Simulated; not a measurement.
# Run report: CH7AlOSi2, molecular dynamics (part 1 of 2)

- system: CH7AlOSi2
- method: UKS BLYP-d3bjatm/def2-SVP

The geometry comes from this level: PBE0-D4/def2-TZVP. Figures and captions count atoms from 1; the log counts them from 0 in places.

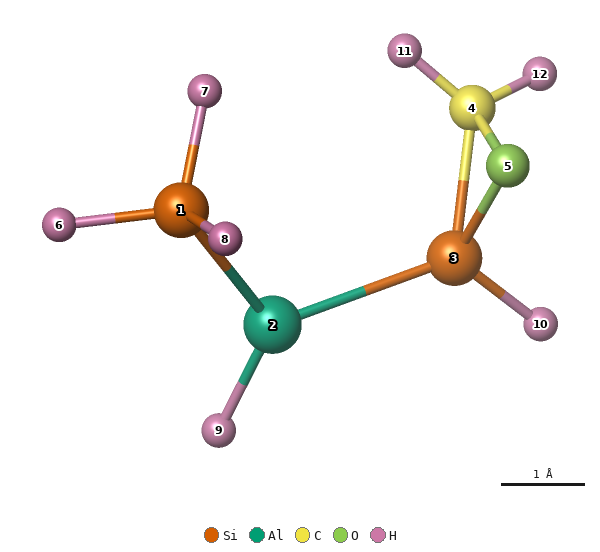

The structure as given in the input (ball-and-stick view, seen at a tilt; atoms are numbered from 1 in the order of the input). Sticks mark near contacts.

Input
```yaml
crystal:
  periodic: [false, false, false]
  atoms:
    - {symbol: Si, position_ang: [-1.965860, -0.859038, 1.072103]}
    - {symbol: Al, position_ang: [0.436154, -0.585511, 1.487724]}
    - {symbol: Si, position_ang: [1.568331, 0.783482, -0.176079]}
    - {symbol: C, position_ang: [0.999897, 0.608676, -1.911999]}
    - {symbol: O, position_ang: [0.507968, 1.706137, -1.120334]}
    - {symbol: H, position_ang: [-2.554471, -2.043558, 1.757832]}
    - {symbol: H, position_ang: [-2.233118, -0.991486, -0.387740]}
    - {symbol: H, position_ang: [-2.691286, 0.351709, 1.553777]}
    - {symbol: H, position_ang: [1.219779, -1.263577, 2.692045]}
    - {symbol: H, position_ang: [2.899313, 1.429196, -0.003817]}
    - {symbol: H, position_ang: [0.232017, -0.105050, -2.205172]}
    - {symbol: H, position_ang: [1.658176, 0.913619, -2.724443]}
basis:
  gaussian: {orbitals: def2-SVP}
magnetization: {spin_polarized: true, initial_magnetization: 0}
hamiltonian: {xc: {name: BLYP}, dispersion: d3bjatm}
md: {timestep: 2 fs, n_steps: 20, ensemble: nvt_langevin, temperature: 1000, initial_velocities: maxwell_boltzmann, friction: 0.01, seed: 2}
```

Run on 4 threads of Arm Neoverse V2, 23 GiB of memory available, shared host.

Run as:
```bash
dft run in.yaml --threads 4 --pin off --events-out ev --progress --plain --max-ram 10444MiB
```

Log
```
Functional definition: BLYP
  name "BLYP"
  cite "Becke, Phys. Rev. A 38, 3098 (1988) doi:10.1103/PhysRevA.38.3098"
  cite "Lee, Yang & Parr, Phys. Rev. B 37, 785 (1988) doi:10.1103/PhysRevB.37.785"
  parameter beta = 0.0042
  parameter a = 0.04918
  parameter b = 0.132
  parameter c = 0.2533
  parameter d = 0.349
  exchange = b88_x(beta = beta)
  correlation = lyp_c(a = a, b = b, c = c, d = d)
1292 factors; their error is unknown
mean field evaluation 1: about -25528.0809 eV, gradient 4.4e1 eV
mean field evaluation 2: about -25384.4842 eV, gradient 1.5e2 eV
mean field evaluation 4: about -25536.0952 eV, gradient 2.2e1 eV
mean field evaluation 8: about -25538.0791 eV, gradient 3.4e-1 eV
mean field evaluation 16: about -25537.9854 eV, gradient 9.8e-5 eV
mean field -25537.98539796 eV, -938.5036531070 hartree, gradient 2.7e-5 eV, S^2 0.000000; 0 other end points of the search recorded, 0 dependent functions left out
the calculation of the forces begins
reference -25537.98580520 eV, -938.5036680727 hartree; 31, 31 occupied and 86, 86 virtual orbitals, 1292 factors
md step     0: t =     0.00 fs  T =   916.7 K  F+E_penalty+E_count = -25538.57887624 eV  E_kin = 1.421860 eV  (31 SCF iters)
these checks for a lower state are left out or cut short: starts, cluster_reference, orbital_swaps, neighbouring_geometries, increment
1292 factors; their error is unknown
mean field -25537.73041629 eV, -938.4942827032 hartree, gradient 1.6e-5 eV, S^2 0.000000; 0 other end points of the search recorded, 0 dependent functions left out
[... from here on the field's lines of each further geometry are left out, up to the last ...]
md step     1: t =     2.00 fs  T =   867.7 K  F+E_penalty+E_count = -25538.32452115 eV  E_kin = 1.345884 eV  (32 SCF iters, 5 dispersion substeps)
md step     2: t =     4.00 fs  T =   622.0 K  F+E_penalty+E_count = -25537.94553373 eV  E_kin = 0.964838 eV  (33 SCF iters, 5 dispersion substeps)
md step     3: t =     6.00 fs  T =   596.1 K  F+E_penalty+E_count = -25537.77503046 eV  E_kin = 0.924629 eV  (32 SCF iters, 5 dispersion substeps)
md step     4: t =     8.00 fs  T =   529.7 K  F+E_penalty+E_count = -25537.64437299 eV  E_kin = 0.821579 eV  (32 SCF iters, 5 dispersion substeps)
md step     5: t =    10.00 fs  T =   464.7 K  F+E_penalty+E_count = -25537.60943745 eV  E_kin = 0.720737 eV  (32 SCF iters, 5 dispersion substeps)
md step     6: t =    12.00 fs  T =   400.7 K  F+E_penalty+E_count = -25537.53109983 eV  E_kin = 0.621583 eV  (32 SCF iters, 5 dispersion substeps)
md step     7: t =    14.00 fs  T =   470.3 K  F+E_penalty+E_count = -25537.69962455 eV  E_kin = 0.729565 eV  (33 SCF iters, 5 dispersion substeps)
md step     8: t =    16.00 fs  T =   516.9 K  F+E_penalty+E_count = -25537.80237049 eV  E_kin = 0.801800 eV  (32 SCF iters, 5 dispersion substeps)
md step     9: t =    18.00 fs  T =   486.8 K  F+E_penalty+E_count = -25537.77243410 eV  E_kin = 0.755040 eV  (33 SCF iters, 5 dispersion substeps)
md step    10: t =    20.00 fs  T =   445.5 K  F+E_penalty+E_count = -25537.79082939 eV  E_kin = 0.690993 eV  (33 SCF iters, 5 dispersion substeps)
md step    11: t =    22.00 fs  T =   578.5 K  F+E_penalty+E_count = -25537.99483251 eV  E_kin = 0.897265 eV  (33 SCF iters, 5 dispersion substeps)
md step    12: t =    24.00 fs  T =   681.4 K  F+E_penalty+E_count = -25538.01426176 eV  E_kin = 1.056873 eV  (33 SCF iters, 5 dispersion substeps)
md step    13: t =    26.00 fs  T =   563.5 K  F+E_penalty+E_count = -25537.85977498 eV  E_kin = 0.874121 eV  (32 SCF iters, 5 dispersion substeps)
md step    14: t =    28.00 fs  T =   626.0 K  F+E_penalty+E_count = -25537.79302584 eV  E_kin = 0.971050 eV  (33 SCF iters, 5 dispersion substeps)
md step    15: t =    30.00 fs  T =   711.5 K  F+E_penalty+E_count = -25537.83448518 eV  E_kin = 1.103579 eV  (33 SCF iters, 5 dispersion substeps)
md step    16: t =    32.00 fs  T =   796.8 K  F+E_penalty+E_count = -25537.97885140 eV  E_kin = 1.235934 eV  (32 SCF iters, 5 dispersion substeps)
md step    17: t =    34.00 fs  T =   907.3 K  F+E_penalty+E_count = -25537.96877682 eV  E_kin = 1.407351 eV  (33 SCF iters, 5 dispersion substeps)
md step    18: t =    36.00 fs  T =   948.7 K  F+E_penalty+E_count = -25537.96035452 eV  E_kin = 1.471572 eV  (33 SCF iters, 5 dispersion substeps)
md step    19: t =    38.00 fs  T =   851.0 K  F+E_penalty+E_count = -25537.90270785 eV  E_kin = 1.319938 eV  (34 SCF iters, 5 dispersion substeps)
the calculation of the forces begins
reference -25537.13849832 eV, -938.4725301193 hartree; 31, 31 occupied and 86, 86 virtual orbitals, 1292 factors
1292 factors; their error is unknown
mean field evaluation 192: about -25537.1380 eV, gradient 1.4e-1 eV
mean field -25537.13808338 eV, -938.4725148703 hartree, gradient 2.3e-5 eV, S^2 0.000000; 1 other end points of the search recorded, 0 dependent functions left out
the calculation of the forces begins
reference -25537.13849832 eV, -938.4725301193 hartree; 31, 31 occupied and 86, 86 virtual orbitals, 1292 factors
md step    20: t =    40.00 fs  T =   735.3 K  F+E_penalty+E_count = -25537.72021816 eV  E_kin = 1.140510 eV  (35 SCF iters, 5 dispersion substeps)
```

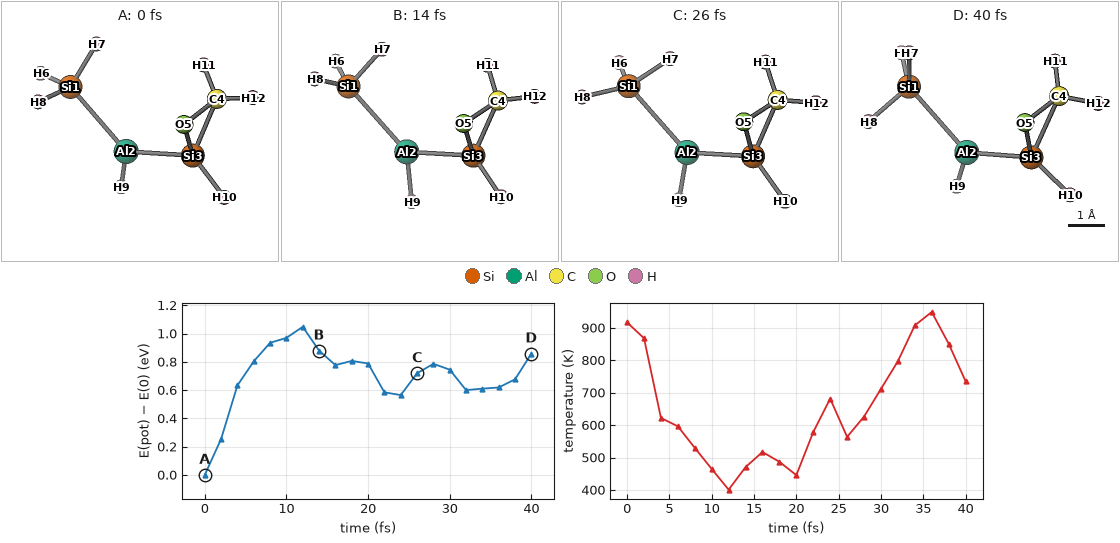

Frames of the molecular dynamics (ball-and-stick, seen at a tilt) above the curves, on which the letters mark them. The trajectory kept here has 21 frames over 40 fs. The temperature starts at 917 K, ranges from 401 to 949 K and averages 713 K over the second half. The potential energy ends 0.859 eV above its first value. After an unweighted best fit of the last frame on the first, the root-mean-square displacement is 0.52 Å, and H7 has moved furthest (1.01 Å).

```
Total energy: -25537.72063310 eV, -938.4939231777 hartree
Atom 0 at    -2.082574    -0.887600     0.990147 Å, force    -0.486574    -0.305994    -0.763756 eV/Å
Atom 1 at     0.347322    -0.502497     1.536249 Å, force    -1.371548     0.283598    -1.711139 eV/Å
Atom 2 at     1.509633     0.840361    -0.027868 Å, force     0.128320    -0.494183    -1.432040 eV/Å
Atom 3 at     1.029172     0.683810    -2.007548 Å, force     3.062862     1.155296     1.127245 eV/Å
Atom 4 at     0.463389     1.690925    -1.191735 Å, force    -0.064020     0.032476    -0.070717 eV/Å
Atom 5 at    -2.430158    -2.472106     0.944400 Å, force     0.125554     1.448396     0.200997 eV/Å
Atom 6 at    -2.921568    -0.150538    -0.212328 Å, force     1.030707    -0.759279     1.128092 eV/Å
Atom 7 at    -2.540337    -0.196603     2.272779 Å, force    -0.373652    -0.362344    -0.116737 eV/Å
Atom 8 at     0.905442    -1.030994     2.816031 Å, force     0.648346    -0.553114     1.317024 eV/Å
Atom 9 at     2.984285     1.183482     0.132771 Å, force    -0.363392     0.486840    -0.257272 eV/Å
Atom 10 at     0.515447    -0.138678    -2.473974 Å, force    -1.212028    -0.535162    -0.074349 eV/Å
Atom 11 at     1.939804     1.042929    -2.636447 Å, force    -1.124574    -0.396529     0.652652 eV/Å
Dipole moment:     0.303888    -0.179374     0.076664 e Å
```

Trajectory as extended XYZ (Å, eV, eV/Å), 17 of the 21 frames kept, from step=0 to step=20
```
12
Properties=species:S:1:pos:R:3:forces:R:3 step=0 time_fs=0.0 energy=-25538.57888 temperature=916.7
Si   -1.9659   -0.8590    1.0721    0.1877   0.0115   0.0154
Al    0.4362   -0.5855    1.4877    0.0459   0.0294  -0.0513
Si    1.5683    0.7835   -0.1761    0.7891  -0.6274   1.3980
C     0.9999    0.6087   -1.9120   -0.1041  -0.0377  -0.3271
O     0.5080    1.7061   -1.1203   -0.9498   0.9599  -0.3868
H    -2.5545   -2.0436    1.7578   -0.1065  -0.1984   0.1165
H    -2.2331   -0.9915   -0.3877   -0.0509  -0.0181  -0.2502
H    -2.6913    0.3517    1.5538   -0.1297   0.2107   0.0761
H     1.2198   -1.2636    2.6920    0.0580  -0.0542   0.1000
H     2.8993    1.4292   -0.0038    0.2510   0.0836   0.0038
H     0.2320   -0.1051   -2.2052   -0.4077  -0.4637  -0.2023
H     1.6582    0.9136   -2.7244    0.4171   0.1044  -0.4921
12
Properties=species:S:1:pos:R:3:forces:R:3 step=1 time_fs=2.0 energy=-25538.32452 temperature=867.7
Si   -1.9725   -0.8639    1.0753   -0.3113   1.6697  -0.3282
Al    0.4345   -0.5913    1.4911   -0.5042   0.6853  -0.9445
Si    1.5728    0.7774   -0.1706    0.5027  -0.0714   0.9678
C     1.0196    0.6164   -1.9239   -1.8258  -0.7577   0.4981
O     0.5050    1.7179   -1.1312   -0.6065   0.4029  -0.1074
H    -2.5151   -2.0766    1.6380   -0.4960  -0.8855   0.6371
H    -2.2584   -0.9699   -0.3866    0.1359  -0.0244  -0.2872
H    -2.8493    0.3891    1.4905    0.6737  -0.8629  -0.0491
H     1.2549   -1.1429    2.6315    0.5912  -0.5851   1.0376
H     2.8598    1.5219   -0.0047    0.2154  -0.0868   0.0799
H     0.1858   -0.1544   -2.1208    1.1952   0.7386  -0.4291
H     1.6899    0.9859   -2.6823    0.4295  -0.2225  -1.0750
12
Properties=species:S:1:pos:R:3:forces:R:3 step=2 time_fs=4.0 energy=-25537.94553 temperature=622.0
Si   -1.9801   -0.8662    1.0776   -0.8877   1.9319  -0.5716
Al    0.4319   -0.5933    1.4925   -0.7519   0.9169  -1.2237
Si    1.5760    0.7675   -0.1660    0.5613   0.6884   0.5438
C     1.0333    0.6173   -1.9315   -1.2977   0.1638   0.2225
O     0.5000    1.7316   -1.1393   -0.2855  -0.2145   0.0664
H    -2.4938   -2.1348    1.5511   -0.4804  -0.7941   0.6475
H    -2.2775   -0.9349   -0.3956    0.3189  -0.0533  -0.1853
H    -2.9882    0.3920    1.4163    1.1448  -1.2733   0.0896
H     1.3030   -1.0373    2.6109    0.7980  -0.7347   1.4118
H     2.8312    1.6204   -0.0146   -0.0745  -0.4559   0.1388
H     0.1765   -0.1643   -2.0509    1.5448   0.8754  -0.8944
H     1.7409    1.0556   -2.6858   -0.5901  -1.0507  -0.2453
12
Properties=species:S:1:pos:R:3:forces:R:3 step=4 time_fs=8.0 energy=-25537.64437 temperature=529.7
Si   -2.0013   -0.8688    1.0819   -1.5135   0.0071  -1.3803
Al    0.4283   -0.5925    1.4902    0.4894   0.4606   0.5759
Si    1.5789    0.7487   -0.1538    0.5801   1.8537  -0.2210
C     1.0452    0.6143   -1.9300    1.5008   3.3121   0.3526
O     0.4853    1.7620   -1.1466    0.1342  -1.3973   0.1924
H    -2.4836   -2.3075    1.4337    0.0757   0.8088   0.1611
H    -2.2648   -0.8542   -0.4626    0.6649  -0.2244   0.5461
H    -3.1353    0.2634    1.2339    1.0738  -0.8706   0.6699
H     1.4976   -0.9240    2.6959   -0.6423  -0.2271  -0.1979
H     2.7904    1.7382   -0.0405   -0.3816  -0.9707   0.2761
H     0.3049   -0.1310   -2.0319   -1.0135  -1.3334  -1.2982
H     1.7610    1.0863   -2.6970   -0.9681  -1.4187   0.3233
12
Properties=species:S:1:pos:R:3:forces:R:3 step=5 time_fs=10.0 energy=-25537.60944 temperature=464.7
Si   -2.0127   -0.8696    1.0796   -0.8335  -1.2089  -1.8698
Al    0.4291   -0.5923    1.4897    0.7524   0.4175   0.9950
Si    1.5813    0.7459   -0.1473    0.3187   1.8980  -0.4440
C     1.0552    0.6272   -1.9220   -0.6179   1.6116   1.5017
O     0.4765    1.7744   -1.1476    0.2785  -1.7349   0.1486
H    -2.4720   -2.3728    1.3867    0.2030   1.2644   0.0575
H    -2.2241   -0.8275   -0.5095    0.7191  -0.2929   0.9011
H    -3.1393    0.1473    1.1656    0.3233  -0.0623   0.9138
H     1.5734   -0.8823    2.7274   -1.0254  -0.1798  -0.5628
H     2.7629    1.7442   -0.0476   -0.1899  -0.8480   0.3619
H     0.3465   -0.1695   -2.0761   -0.5746  -0.6083  -0.8673
H     1.6996    1.0382   -2.6729    0.6463  -0.2564  -1.1357
```

Timing: the run behind this (12 atoms in its input) took 48 s of wall time on 4 threads of Arm Neoverse V2. The machine was shared, so the time is rough. The program was a development build.
